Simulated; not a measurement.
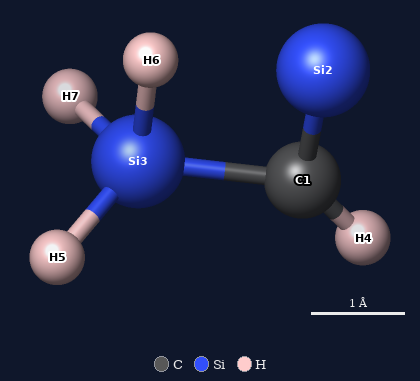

*The structure as given in the input (ball-and-stick view, seen at a tilt; atoms are numbered from 1 in the order of the input).*

Bond lengths as drawn: C–H 1.08 Å, C–Si 1.74 to 1.79 Å and H–Si 1.49 to 1.59 Å.

# Single-point calculation of CH4Si2

CH4Si2, computed with RKS wB97M-V/def2-TZVPP.

The geometry is a minimum found at another level. The geometry comes from this level: PBE0-D4/def2-TZVP.

## Input file
```yaml
crystal:
  periodic: [false, false, false]
  atoms:
    - {symbol: C, position_ang: [-0.589961, -1.005354, -0.001543]}
    - {symbol: Si, position_ang: [-1.108595, -0.310370, 1.502234]}
    - {symbol: Si, position_ang: [0.453848, 0.408422, -0.346749]}
    - {symbol: H, position_ang: [-0.798006, -1.919269, -0.535719]}
    - {symbol: H, position_ang: [0.087549, 1.405363, -1.386579]}
    - {symbol: H, position_ang: [0.020912, 1.101463, 1.016598]}
    - {symbol: H, position_ang: [1.934254, 0.319745, -0.248243]}
basis:
  gaussian: {orbitals: def2-TZVPP}
hamiltonian: {xc: {name: wB97M-V}}
```

Run on 2 threads of Arm Neoverse V2, 23 GiB of memory available, shared host.

Command:
```bash
dft run in.yaml --threads 2 --pin off --events-out ev --progress --plain --max-ram 4352MiB
```

## The program's output
```
Functional definition: wB97M-V
  name "wB97M-V"
  cite "Mardirossian & Head-Gordon, J. Chem. Phys. 144, 214110 (2016) doi:10.1063/1.4952647"
  cite "Becke, J. Chem. Phys. 107, 8554 (1997) doi:10.1063/1.475007"
  cite "Vydrov & Van Voorhis, J. Chem. Phys. 133, 244103 (2010) doi:10.1063/1.3521275"
  # Of w^i u^j: cxij and so on, Table III.
  parameter omega = 0.3/bohr
  parameter cx = 0.15
  parameter cx01 = 1.007
  parameter cx10 = 0.259
  parameter css00 = 0.443
  parameter css04 = -1.437
  parameter css10 = -4.535
  parameter css20 = -3.390
  parameter css43 = 4.278
  parameter cos00 = 1.000
  parameter cos10 = 1.358
  parameter cos20 = 2.924
  parameter cos21 = -8.812
  parameter cos60 = -1.390
  parameter cos61 = 9.142
  parameter b = 6.0
  parameter c = 0.01
  gx(w, u) = 1 - cx + cx01*u + cx10*w
  gss(w, u) = css00 + css04*u^4 + css10*w + css20*w^2 + css43*w^4*u^3
  gos(w, u) = cos00 + cos10*w + (cos20 + cos21*u)*w^2 + (cos60 + cos61*u)*w^6
  exchange = spin_sum(e_x_unif_sr(omega)*gx(b97_w, b97_u_x)) + cx*exact_x_sr(omega) + exact_x_lr(omega)
  correlation = spin_sum(e_c_pw_mod_same_spin*gss(b97_w, b97_u_same))
      + integral(e_c_pw_mod_opposite_spin*gos(b97_w_opposite, b97_u_opposite)) + vv10(b, c)
998 factors; their error is unknown
227 factors; integrals over basis functions are off by at most 1.3e-5 eV
mean field evaluation 1: about -16848.1236 eV, gradient 5.2e1 eV
mean field evaluation 2: about -16845.4574 eV, gradient 5.7e1 eV
mean field evaluation 4: about -16854.4243 eV, gradient 1.4e0 eV
mean field evaluation 8: about -16854.4385 eV, gradient 3.8e-2 eV
mean field evaluation 16: about -16854.4436 eV, gradient 5.8e-5 eV
mean field -16854.44364735 eV, -619.3893796880 hartree, gradient 5.8e-5 eV, S^2 0.000000; 0 other end points of the search recorded, 0 dependent functions left out
reference -16854.44369303 eV, -619.3893813668 hartree; 19, 19 occupied and 152, 152 virtual orbitals, 998 factors
Total energy: -16854.44369303 eV, -619.3893813668 hartree
```

## Key numbers

```tsv
quantity	value
outcome	converged
total energy	−16854.4437 eV
SCF solution under orbital rotations	stable
wall time	7.5 s (CPU time 14 s)
peak memory	0.44 GiB
```
